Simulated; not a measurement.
# Heat capacity of LiAl₃ from its phonons

LiAl₃, cubic, space group Pm3̄m (No. 221); a = 4.000 Å. The phonons behind the curve were computed with PBEsol from force constants that density-functional perturbation theory gave on 4 × 4 × 4 wavevectors (a plane-wave cutoff of 420 eV and 12 × 12 × 12 k-points), at the computed lattice constants.

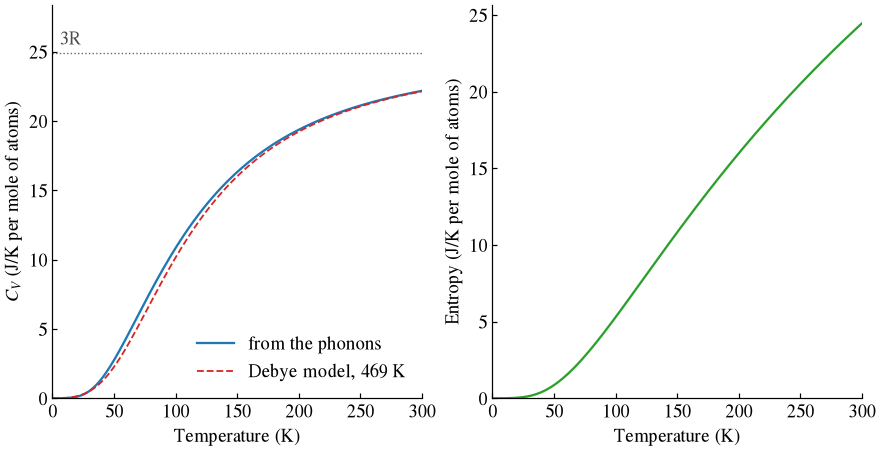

At 300 K the heat capacity is 22.2 J/K per mole of atoms, 89 % of the classical 3R = 24.9. It passes half of the classical value at 112 K. The highest phonon frequency is 378 cm⁻¹, which corresponds to 543 K: far below that temperature the stiffest modes are hardly excited. The dashed line is a Debye model with 469 K, taken from the second moment of the spectrum. It departs most near 77 K, where it is 0.8 J/K lower than the sum over the computed modes. The vibrational entropy at 300 K is 24.4 J/K per mole of atoms. All of this is harmonic, at constant volume.

The run says nothing on whether this crystal structure is the stable one.

Cost of the run (DFPT phonons, PBEsol, LiAl3, 4 atoms, k-mesh 12×12×12, cutoff 420 eV, q-mesh 4×4×4): 8.1 min of wall time on 4 threads of Arm Neoverse V1, shared host.
